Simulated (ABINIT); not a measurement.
BAs (P6_3mc), treated twice.

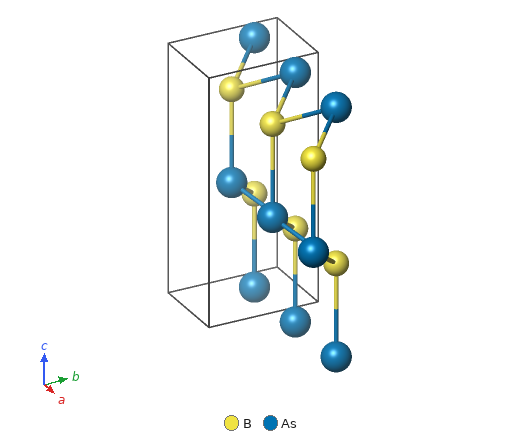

The structure (boron yellow, arsenic blue). 3×1×1 cells are drawn. Some periodic images of atoms are drawn too.

Symmetry: P6_3mc, No. 186, hexagonal system. Conventional cell: a = 3.391 Å, b = 3.391 Å, c = 5.610 Å, α = 90.00°, β = 90.00°, γ = 120.00°. Nearest to B lie 4 As at 2.08 to 2.10 Å. As has 4 B at 2.08 to 2.10 Å nearest. Farther neighbours are not listed.

```xyz
4
Lattice="3.3909 0.0000 0.0000 -1.6955 2.9366 0.0000 0.0000 0.0000 5.6095" Properties=species:S:1:pos:R:3 pbc="T T T"
B     0.0000    1.9578    2.1018
B     1.6955    0.9789    4.9065
As    0.0000    1.9578    0.0018
As    1.6955    0.9789    2.8066
```

The cell and positions are those that the Materials Project relaxed with its own functionals (PBE, PBE+U or r2SCAN), kept fixed. This is not the form that BAs usually takes at ambient conditions.

The first (ABINIT, G0W0 on LDA, norm-conserving files, 3×3×2 mesh, 94 bands, screening to 130.6 eV, Godby-Needs plasmon pole) moved the gap on the mesh from 1.38 eV to 1.82 eV.

Q: What gap does the second give (ABINIT, evGW0 on LDA, norm-conserving files, 3×3×2 mesh, 94 bands, screening to 130.6 eV, Godby-Needs plasmon pole, carried to self-consistency)?

1.87 eV, that is +0.06 eV from the first. Updating the levels in G widens the gap a little.

A denser mesh or path gives a starting gap of 1.10 eV: the GW mesh misses a band edge, so its gaps are not the fundamental one.

The 3×3×2 mesh is coarse for this cell, which bears on the long-range parts of exchange and screening.

Measured cost of this study's runs, whether or not they are used above (ABINIT, LDA, BAs, 4 atoms, cutoff 44 Ha), all on 4 MPI ranks of Arm Neoverse V1, shared host:

| run | k-mesh | bands | screening cutoff | frequencies | runs | wall time |
| --- | --- | --- | --- | --- | --- | --- |
| SCF | 6×6×4 | – | – | – | 1 | 43 s |
| states at fixed density | 3×3×2 | 102 | – | – | 1 | 35 s |
| screening | 3×3×2 | 94 | 4.8 Ha | plasmon pole | 1 | 23 s |
| G0W0 self-energy | 3×3×2 | 94 | 4.8 Ha | plasmon pole | 1 | 7.5 s |
| evGW0 self-energy, one cycle | 3×3×2 | 94 | 4.8 Ha | plasmon pole | 3 | 45 to 46 s each |

Each time is that of one step. Some steps read the files of earlier runs, which need not all be listed here.

[Paths, hosts, dates, memory and timing lines, banners, echoed tables and standing remarks are left out of the program output.]

[Logs are printed without paths, hosts, clocks, repeated set-up lines and the standing remarks that a program may print on its own settings, such as how far it seeks lower states.]

[Runs of the session that timed out or met a known fault of the program may be left out.]

[Hosts, paths, dates, database ids (printed as entryN), source tags and the programs' standing remarks are cut or masked in the printed files.]

[G0W0 gaps are taken among the corrected bands and points alone; a level outside them can change the order at an edge.]

[Where the unnamed code stands beside ABINIT at settings called matched, ABINIT's density can come from a denser mesh and the files from another edition; pairs whose starting gaps differed by over 0.03 eV were left out, so agreement reads better than it is.]
